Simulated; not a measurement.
# CdS (Greenockite): photoexcited carriers and the lattice

What does a dense electron–hole plasma do to the lattice of CdS (Greenockite)?

Program: an electronic-structure code. Level of theory: DFT PBE, scalar-relativistic, plane waves, PAW. Results are calculated unless marked as measured.

The database entry behind the starting cell differs from later determinations by our own check (about 0.35 % long), so it need not match the best structure at ambient conditions.

## Step 1: The structure

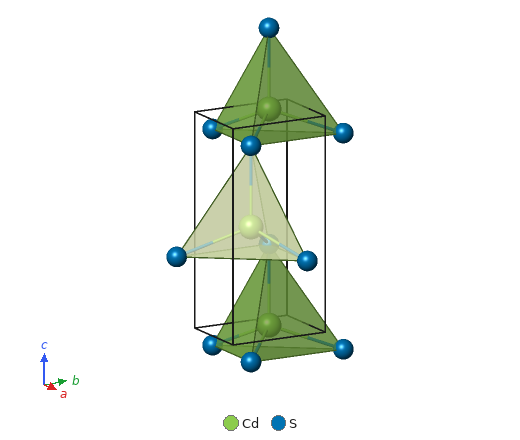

The starting structure, seen slightly off an axis (cadmium green, sulfur blue). Some periodic images of atoms are drawn too.

## Step 2: The cell as tabulated

The cell keeps its given size, so that the results do not carry the functional's error in volume. The ions relax in it.

File input.yaml:

```yaml
crystal:
  lattice:
    - [4.15, 0.0, 0.0]
    - [-2.075, 3.594005, 0.0]
    - [0.0, 0.0, 6.737]
  atoms:
    - { symbol: Cd, position: [0.333333, 0.666667, 0.0] }
    - { symbol: Cd, position: [0.666667, 0.333333, 0.5] }
    - { symbol: S, position: [0.333333, 0.666667, 0.375] }
    - { symbol: S, position: [0.666667, 0.333333, 0.875] }
kpoints:
  mp_grid: { grid: [9, 9, 4] }
hamiltonian:
  xc: pbe
scf:
  occupations: { method: gaussian, width: 0.02 }
output:
  forces: true
  stress: true
  eigenvalues: true
  populations: true
  write_density: true
  write_potential: true
  elf: true
  volumetric_format: npy
relax:
  adjacent_minimum: "off"
  f_tol: 0.001
  max_steps: 60
```

Started as:

```console
$ dft run input.yaml --threads 4 --pin off --max-ram 8192MiB --backend cpu --events-out ev --progress --plain --runs-dir out
```

Numbers of over 12 decimals in the logs are rounded to 6 here.

Output:

```text
Warning: the atoms were moved onto the symmetric positions of the space group found under crystal.symmetry.tolerance 1.0e-5 (fractional; no operation is sought that the atoms, as they stand in a round, miss by more than twice it, and no atom is moved by as much as it), and the run uses the moved positions. Before a round's move an operation carried an atom to 4.15e-6 Å from where it should land, the largest such dist [...]
Warning: output.stress: scf.convergence.dr2_threshold = 1e-9 eV (the default of a walk held to its f_tol) is looser than the 4e-10 eV advised for a printed stress (1e-10 eV for each atom of the cell: 4). What an SCF threshold leaves in a stress goes as its square root, and in the free energy as the threshold itself, and one threshold admits the most on a small cell: [figures from the program's tests cut] Every solve  [...]
Engine: dft, aarch64-unknown-linux-gnu
Pseudopotentials: kind: paw
Pseudopotential: Cd, paw, valence charge 20, recommended cutoff 420 eV (normal), Cd.paw
Pseudopotential: S, paw, valence charge 6, recommended cutoff 420 eV (normal), S.paw
Functional definition: PBE
  parameter kappa = 0.804
  parameter beta = 0.066725
  exchange = pbe_x(kappa = kappa, mu = beta*pi^2/3)
  correlation = pbe_c(beta = beta)
Crystal: 4 atoms, lattice volume = 100.483 Å³
Basis set: ecut = 420 eV, 1973 PW (Γ), exchange–correlation on 60×60×96 points (8 copies of the dense FFT grid, shifted against one another)
Bands: 32, of which v1, the nominal top of the filled ones, is band 26 counted from 1 (25 counted from 0)
Symmetry: 12 space group operations
Space group: P63mc (ITA 186), of the structure as read, at distance tolerance 4.6e-5 Å
k-points: 36 of 324 (time reversal used)
Non-local potential: Cd, projectors of the file, l = 0: 3, l = 1: 2, l = 2: 2, l = 3: 1
Non-local potential: S, projectors of the file, l = 0: 2, l = 1: 2, l = 2: 2
PAW form: soft (Blöchl's): semilocal exchange-correlation on the pseudo side does not see the compensation charge
PAW one-centre angular grid: Cd, 590 points (default); XC on 64 Gauss nodes
PAW one-centre angular grid: S, 110 points (default); XC on 64 Gauss nodes
Initial density: superposition of atomic densities (neutral atoms: chi_scale 0, normalization atom), corrected by the library's trained network
Initial wavefunctions: pseudopotential atomic-orbital guess
Functional: x = pbe(κ = 0.804, μ = 0.219515), c = pbe(β = 0.066725)
SCF iter   1: F=—  HF=-18315.636735 eV  |F-HF|=—  |Δ(HF+E_count)|=         —  Δρ=6.21e-4  dr2=4.78e-4  ethr=1.77e-3  ⟨swp⟩=6.2  Hψ=4757  notcnv=0
preconditioner: auto → Resta (q_TF=auto, 2.445 Å⁻¹)  ε∞=4.7  [insulator: Δε(μ)=1.190 eV  Ē_g=11.628 eV  σ=0.020 eV  W_gap=1.00  n_scr=22 (ndim 8)  ℏωp=22.2 eV  f_vac=0.131  D(μ)=0.00/eV (n_scr^D=0)  ε∞_Penn≈4.7]
SCF iter   2: F=—  HF=-18315.638286 eV  |F-HF|=—  |Δ(HF+E_count)|=   1.55e-3  Δρ=3.15e-4  dr2=1.21e-4  ethr=9.19e-7  ⟨swp⟩=2.8  Hψ=2506  notcnv=0  defer=9
SCF iter   3: F=—  HF=-18315.638358 eV  |F-HF|=—  |Δ(HF+E_count)|=   7.18e-5  Δρ=1.11e-4  dr2=1.02e-5  ethr=2.34e-7  ⟨swp⟩=2.0  Hψ=1728  notcnv=0  defer=9
SCF iter   4: F=—  HF=-18315.638450 eV  |F-HF|=—  |Δ(HF+E_count)|=   9.28e-5  Δρ=4.64e-5  dr2=2.04e-6  ethr=1.96e-8  ⟨swp⟩=2.2  Hψ=1730  notcnv=0  defer=9
SCF iter   5: F=—  HF=-18315.638454 eV  |F-HF|=—  |Δ(HF+E_count)|=   3.85e-6  Δρ=1.02e-5  dr2=1.36e-7  ethr=3.93e-9  ⟨swp⟩=2.0  Hψ=1740  notcnv=0  defer=9
SCF iter   6: F=-18315.638454 eV  HF=-18315.638454 eV  |F-HF|=1.40e-8  |Δ(HF+E_count)|=   1.99e-7  Δρ=3.60e-6  dr2=1.93e-8  ethr=1.92e-10  ⟨swp⟩=11.4  Hψ=7613  notcnv=0
SCF 1 converged in 6 iterations: F = -18315.638454 eV  dr2 = 1.93e-8
  greatest PAW one-centre occupation: 1.000 electrons in one spin orbital (limit 2), on the Cd atom at site 1 (counted from 0), in its partial waves of l = 0
relax step   1: F+E_penalty+E_count = -18315.63845443 eV  Δ(F+E_penalty+E_count) = +0.000e0 eV  max|allowed force component| = 6.812e-2 eV/Å  Δτ_max = 0.0000 Å  (6 SCF iters, dr2 threshold 1.00e-7 eV, accepted)
Initial density: handed on by an earlier stage of this run
Initial wavefunctions: those handed on with the density
iter 1 solved again at ethr=1.02e-7 eV; its pass at ethr=3.10e-3 eV (dr2=5.30e-5 eV) is discarded
SCF iter   1: F=—  HF=-18315.639207 eV  |F-HF|=—  |Δ(HF+E_count)|=         —  Δρ=3.24e-4  dr2=6.15e-5  ethr=1.02e-7  ⟨swp⟩=2.5  Hψ=3939  notcnv=0  defer=61
preconditioner: auto → Resta (q_TF=auto, 2.445 Å⁻¹)  ε∞=4.7  [insulator: Δε(μ)=1.198 eV  Ē_g=11.621 eV  σ=0.020 eV  W_gap=1.00  n_scr=22 (ndim 8)  ℏωp=22.2 eV  f_vac=0.129  D(μ)=0.00/eV (n_scr^D=0)  ε∞_Penn≈4.7]
SCF iter   2: F=—  HF=-18315.639248 eV  |F-HF|=—  |Δ(HF+E_count)|=   4.14e-5  Δρ=1.67e-4  dr2=1.51e-5  ethr=1.02e-7  ⟨swp⟩=2.2  Hψ=1491  notcnv=0  defer=61
SCF iter   3: F=—  HF=-18315.639247 eV  |F-HF|=—  |Δ(HF+E_count)|=   1.67e-6  Δρ=2.63e-5  dr2=7.96e-7  ethr=2.91e-8  ⟨swp⟩=2.1  Hψ=1540  notcnv=0  defer=61
SCF iter   4: F=-18315.639247 eV  HF=-18315.639247 eV  |F-HF|=3.31e-8  |Δ(HF+E_count)|=   1.91e-7  Δρ=5.66e-6  dr2=4.18e-8  ethr=5.58e-10  ⟨swp⟩=13.3  Hψ=7502  notcnv=0
SCF 2 converged in 4 iterations: F = -18315.639247 eV  dr2 = 4.18e-8
relax step   2: F+E_penalty+E_count = -18315.63924677 eV  Δ(F+E_penalty+E_count) = -7.923e-4 eV  max|allowed force component| = 2.695e-2 eV/Å  Δτ_max = 0.0042 Å  (4 SCF iters, dr2 threshold 2.90e-7 eV, accepted)
SCF iter   1: F=—  HF=-18315.639363 eV  |F-HF|=—  |Δ(HF+E_count)|=         —  Δρ=2.13e-4  dr2=2.70e-5  ethr=5.17e-7  ⟨swp⟩=3.0  Hψ=2661  notcnv=0  defer=61
preconditioner: auto → Resta (q_TF=auto, 2.445 Å⁻¹)  ε∞=4.7  [insulator: Δε(μ)=1.200 eV  Ē_g=11.620 eV  σ=0.020 eV  W_gap=1.00  n_scr=22 (ndim 8)  ℏωp=22.2 eV  f_vac=0.129  D(μ)=0.00/eV (n_scr^D=0)  ε∞_Penn≈4.7]
SCF iter   2: F=—  HF=-18315.639399 eV  |F-HF|=—  |Δ(HF+E_count)|=   3.59e-5  Δρ=1.11e-4  dr2=7.08e-6  ethr=5.19e-8  ⟨swp⟩=2.1  Hψ=1975  notcnv=0  defer=61
SCF iter   3: F=—  HF=-18315.639399 eV  |F-HF|=—  |Δ(HF+E_count)|=   5.41e-7  Δρ=1.75e-5  dr2=3.81e-7  ethr=1.36e-8  ⟨swp⟩=2.1  Hψ=1556  notcnv=0  defer=61
SCF iter   4: F=-18315.639399 eV  HF=-18315.639399 eV  |F-HF|=1.92e-8  |Δ(HF+E_count)|=   1.31e-7  Δρ=4.17e-6  dr2=1.93e-8  ethr=8.73e-11  ⟨swp⟩=12.4  Hψ=7059  notcnv=0
SCF 3 converged in 4 iterations: F = -18315.639399 eV  dr2 = 1.93e-8
relax step   3: F+E_penalty+E_count = -18315.63939872 eV  Δ(F+E_penalty+E_count) = -1.519e-4 eV  max|allowed force component| = 6.304e-4 eV/Å  Δτ_max = 0.0028 Å  (4 SCF iters, dr2 threshold 4.54e-8 eV, accepted)
iter 1 solved again at ethr=3.53e-11 eV; its pass at ethr=3.10e-3 eV (dr2=1.84e-8 eV) is discarded
SCF iter   1: F=—  HF=-18315.639349 eV  |F-HF|=—  |Δ(HF+E_count)|=         —  Δρ=4.11e-6  dr2=1.85e-8  ethr=3.53e-11  ⟨swp⟩=1.0  Hψ=3168  notcnv=0
preconditioner: auto → Resta (q_TF=auto, 2.445 Å⁻¹)  ε∞=4.7  [insulator: Δε(μ)=1.200 eV  Ē_g=11.620 eV  σ=0.020 eV  W_gap=1.00  n_scr=22 (ndim 8)  ℏωp=22.2 eV  f_vac=0.128  D(μ)=0.00/eV (n_scr^D=0)  ε∞_Penn≈4.7]
SCF iter   2: F=—  HF=-18315.639399 eV  |F-HF|=—  |Δ(HF+E_count)|=   4.96e-5  Δρ=2.91e-6  dr2=9.99e-9  ethr=3.53e-11  ⟨swp⟩=2.0  Hψ=1837  notcnv=0
SCF iter   3: F=—  HF=-18315.639399 eV  |F-HF|=—  |Δ(HF+E_count)|=   1.13e-8  Δρ=1.22e-6  dr2=1.10e-9  ethr=1.92e-11  ⟨swp⟩=2.5  Hψ=1734  notcnv=0
SCF iter   4: F=-18315.639399 eV  HF=-18315.639399 eV  |F-HF|=2.26e-10  |Δ(HF+E_count)|=   1.16e-9  Δρ=7.36e-7  dr2=2.03e-10  ethr=1.92e-12  ⟨swp⟩=6.0  Hψ=5111  notcnv=0
SCF 4 converged in 4 iterations: F = -18315.639399 eV  dr2 = 2.03e-10
relax step   4: F+E_penalty+E_count = -18315.63939872 eV  Δ(F+E_penalty+E_count) = -3.849e-9 eV  max|allowed force component| = 6.303e-4 eV/Å  Δτ_max = 0.0000 Å  (4 SCF iters, accepted)
SCF converged after 4 iterations
Free energy (F): -18315.639399 eV
Harris-Foulkes:  -18315.639399 eV  (|F-HF|=2.26e-10)
Internal energy: -18315.639399 eV  (E = F + TS)
E sigma→0 (E₀):  -18315.639399 eV
Fermi energy:    7.329183 eV
--- Per-component energies (eV) ---
  E_band       = -1020.660134
  E_kinetic    = 1223.470360
  E_local      = -8071.896107  (includes V_loc(G=0)·N_el)
  E_nonlocal   = 124.359978
  E_hartree    = 3706.093843
  E_xc         = -547.678674
  E_vxc        = -618.073924  (∫ρ·V_xc dr)
  E_paw        = -9367.644935  (= ΣΔE_a)
  E_vpaw       = -1090.708230  (= ΣTr[D̂ρ^β])
  E_aug_tail   = 0.000032  (compensation charges beyond the density's cutoff)
  E_ewald      = -5382.343896
  E_smearing   = -0.000000  (= −TS)
  E_closure    = 0.000000  (closes the sum)
  Σ components = -18315.639399   (vs F -18315.639399, Δ=0.00e0)
--- Forces (eV/Å), atoms counted from 1 ---
  atom   1  Cd     0.00000000    -0.00000000    -0.00062766
  atom   2  Cd     0.00000000     0.00000000    -0.00062766
  atom   3  S     -0.00000000    -0.00000000     0.00063292
  atom   4  S     -0.00000000     0.00000000     0.00063292
  max |Σ_I F_I| component: 1.05e-5 eV/Å
--- Stress (GPa, compression-positive) ---
        2.026004       0.000000       0.000000
        0.000000       2.026004       0.000000
        0.000000       0.000000       2.152931
  P = ⅓ Tr σ = 2.0683 GPa (20.683 kbar)
--- Band table (eV; the first three rows and the last of 36) ---
  k-point 0: bands = [... 22 lower, 5.9852, 6.6920, 6.7289, 6.7289, 7.9292, 9.5010, 13.1894, 13.1894, ... 2 higher]
  k-point 1: bands = [... 22 lower, 6.0881, 6.0881, 6.6134, 6.6134, 8.8104, 9.5770, 13.0252, 13.2574, ... 2 higher]
  k-point 2: bands = [... 22 lower, 6.3444, 6.3444, 6.3444, 6.3444, 9.5640, 9.5640, 12.8910, 12.8910, ... 2 higher]
  k-point 35: bands = [... 22 lower, 4.3443, 4.3443, 5.6404, 5.6404, 11.1229, 11.1229, 12.8436, 12.8436, ... 2 higher]
--- Relaxed structure (4 steps of the walk, 4 accepted, 0 SCFs on fresh bases) ---
  F+E_penalty+E_count = -18315.63939872 eV   max|allowed force component| = 6.303e-4 eV/Å
  atoms:
    - { symbol: Cd, position: [0.333333, 0.666667, -0.00103019] }
    - { symbol: Cd, position: [0.666667, 0.333333, 0.498970] }
    - { symbol: S, position: [0.333333, 0.666667, 0.376030] }
    - { symbol: S, position: [0.666667, 0.333333, 0.876030] }
--- Löwdin populations: 4 sites ---
  site symbol       q [e]
     0     Cd     18.7277
     1     Cd     18.7277
     2      S      7.0803
     3      S      7.0803
  spilling = 0.007387 (of n_electrons = 52.000000)
```

It took 8.2 s on 4 threads of Arm Neoverse V2, shared host; peak memory 0.43 GiB.

The steps of the relaxation:

```tsv
step	energy less that of the first step (eV)	largest force component (eV/Å)
1	0.0000	0.0681
2	-0.0008	0.0269
3	-0.0009	0.0006
4	-0.0009	0.0006
```

The run keeps the 12 symmetry operations that it works with, so distortions that break them were not tested.

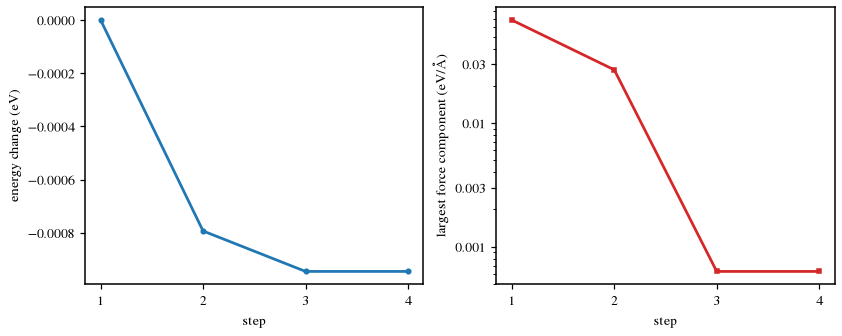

Energy and largest force along the relaxation.

The relaxed structure:

```xyz
4
Lattice="4.1500 0.0000 0.0000 -2.0750 3.5940 0.0000 0.0000 0.0000 6.7370" Properties=species:S:1:pos:R:3 pbc="T T T"
Cd    0.0000    2.3960   -0.0069
Cd    2.0750    1.1980    3.3616
S     0.0000    2.3960    2.5333
S     2.0750    1.1980    5.9018
```

This step gave:

| Quantity | Value |
| --- | --- |
| free energy | -18315.6394 eV |
| pressure | 2.068 GPa |
| energy per atom | -4578.9098 eV |
| volume per atom | 25.12 Å³ |
| VBM k | 0, 0, 0 |
| CBM k | 0, 0, 0 |
| gap on the ground-state mesh | 1.200 eV |
| direct gap on the ground-state mesh | 1.200 eV |

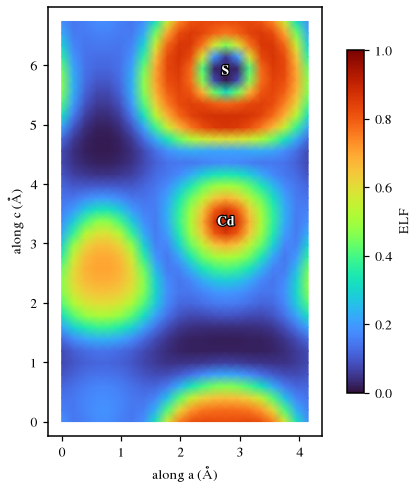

ELF in the ac plane at fractional y = 0.333, with atoms of Cd and S within 0.2 Å of it. It is the smooth field of the valence electrons, not physical close to the nuclei.

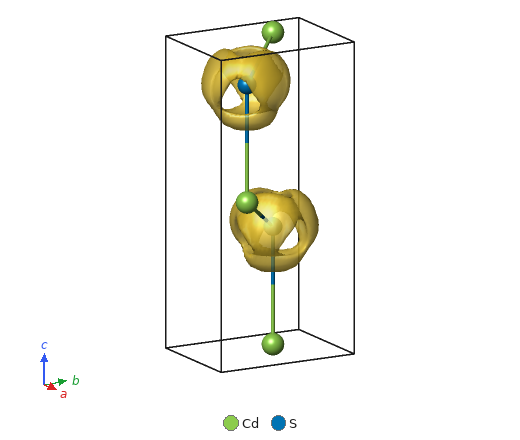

Surface of ELF = 0.84.

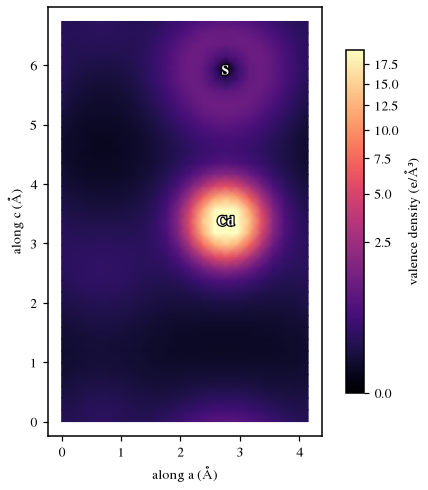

Valence density in the ac plane at fractional y = 0.333, with atoms of Cd and S within 0.2 Å of it. It is the smooth field of the valence electrons, not physical close to the nuclei. The colour scale is stretched toward low values.

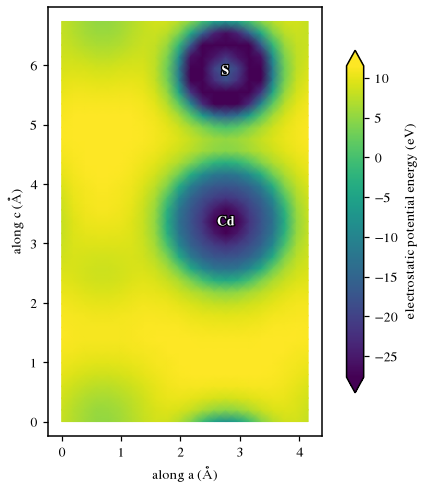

Electrostatic potential energy in the ac plane at fractional y = 0.333, with atoms of Cd and S within 0.2 Å of it. With pseudopotentials it is smooth inside the atoms' cores, unlike the true potential.

First to last step the energy falls by 0.001 eV; the largest move, 0.007 Å, is that of S4 and 3 other atoms alike.

## Step 3: Ground state, excited electrons 0 e/cell

A self-consistent run at this geometry gives its density, potential and energy.

File input.yaml:

```yaml
crystal:
  lattice:
    - [4.1499997542, 0.0, 0.0]
    - [-2.0749998771, 3.5940052129, 0.0]
    - [0.0, 0.0, 6.737]
  atoms:
    - { symbol: Cd, position: [0.3333333333, 0.6666666667, -0.0010301917] }
    - { symbol: Cd, position: [0.6666666667, 0.3333333333, 0.4989698083] }
    - { symbol: S, position: [0.3333333333, 0.6666666667, 0.3760301917] }
    - { symbol: S, position: [0.6666666667, 0.3333333333, 0.8760301917] }
kpoints:
  mp_grid: { grid: [9, 9, 6] }
hamiltonian:
  xc: pbe
scf:
  occupations: { method: fermi_dirac, width: 0.1 }
  n_extra_bands: 10
output:
  forces: true
  stress: true
  eigenvalues: true
  populations: true
```

Output:

```text
[...]
Crystal: 4 atoms, lattice volume = 100.483 Å³
Basis set: ecut = 420 eV, 1973 PW (Γ), exchange–correlation on 60×60×96 points (8 copies of the dense FFT grid, shifted against one another)
Bands: 36, of which v1, the nominal top of the filled ones, is band 26 counted from 1 (25 counted from 0)
Symmetry: 12 space group operations
[...]
k-points: 48 of 486 (time reversal used)
[...]
SCF iter   1: F=—  HF=-18315.638051 eV  |F-HF|=—  |Δ(HF+E_count)|=         —  Δρ=6.28e-4  dr2=4.59e-4  ethr=1.77e-3  ⟨swp⟩=6.6  Hψ=7342  notcnv=0  defer=50
[...]
SCF iter   6: F=-18315.639581 eV  HF=-18315.639581 eV  |F-HF|=2.37e-9  |Δ(HF+E_count)|=   1.65e-7  Δρ=3.16e-6  dr2=1.28e-8  ethr=1.92e-10  ⟨swp⟩=8.8  Hψ=7401  notcnv=0
SCF 1 converged in 6 iterations: F = -18315.639581 eV  dr2 = 1.28e-8
[...]
SCF converged after 6 iterations
Free energy (F): -18315.639581 eV
[...]
Internal energy: -18315.639514 eV  (E = F + TS)
E sigma→0 (E₀):  -18315.639548 eV
Entropy (-TS):   -0.000066 eV (-0.017 meV/atom)
Fermi energy:    7.470417 eV
[...]
--- Forces (eV/Å), atoms counted from 1 ---
  atom   1  Cd    -0.00000000    -0.00000000    -0.00057729
  atom   2  Cd     0.00000000     0.00000000    -0.00057729
  atom   3  S      0.00000000    -0.00000000     0.00057898
  atom   4  S      0.00000000     0.00000000     0.00057898
  max |Σ_I F_I| component: 3.38e-6 eV/Å
--- Stress (GPa, compression-positive) ---
        2.026376       0.000000       0.000000
        0.000000       2.026376      -0.000000
        0.000000      -0.000000       2.154402
  P = ⅓ Tr σ = 2.0691 GPa (20.691 kbar)
--- Band table (eV; the first three rows and the last of 48) ---
  k-point 0: bands = [... 22 lower, 5.9852, 6.6918, 6.7289, 6.7289, 7.9292, 9.5010, 13.1894, 13.1894, ... 6 higher]
  k-point 1: bands = [... 22 lower, 6.0320, 6.1480, 6.6757, 6.6757, 8.4350, 9.5384, 13.2170, 13.2170, ... 6 higher]
  k-point 2: bands = [... 22 lower, 6.1618, 6.1618, 6.5331, 6.5331, 9.1503, 9.6125, 12.8524, 13.3217, ... 6 higher]
  k-point 47: bands = [... 22 lower, 4.3443, 4.3443, 5.6402, 5.6402, 11.1228, 11.1228, 12.8435, 12.8435, ... 6 higher]
--- Löwdin populations: 4 sites ---
  site symbol       q [e]
     0     Cd     18.7277
     1     Cd     18.7277
     2      S      7.0802
     3      S      7.0802
  spilling = 0.007386 (of n_electrons = 52.000000)
```

Wall time 3.4 s (4 threads); peak memory 0.44 GiB.

Numbers from this step:

```yaml
free_energy: -18315.6396 eV
energy_per_atom: -4578.9099 eV
```

At this level the gap is 1.20 eV on the k-mesh of the self-consistent run, which can miss the band edges.

[end of part 1 of 2]

[Launcher and loader lines and one remark on files are left out of these logs.]

[Logs are printed without paths, hosts, clocks, repeated set-up lines and the standing remarks that a program may print on its own settings, such as how far it seeks lower states.]

[Hosts, paths, dates, database ids (printed as entryN), source tags and the programs' standing remarks are cut or masked in the printed files.]
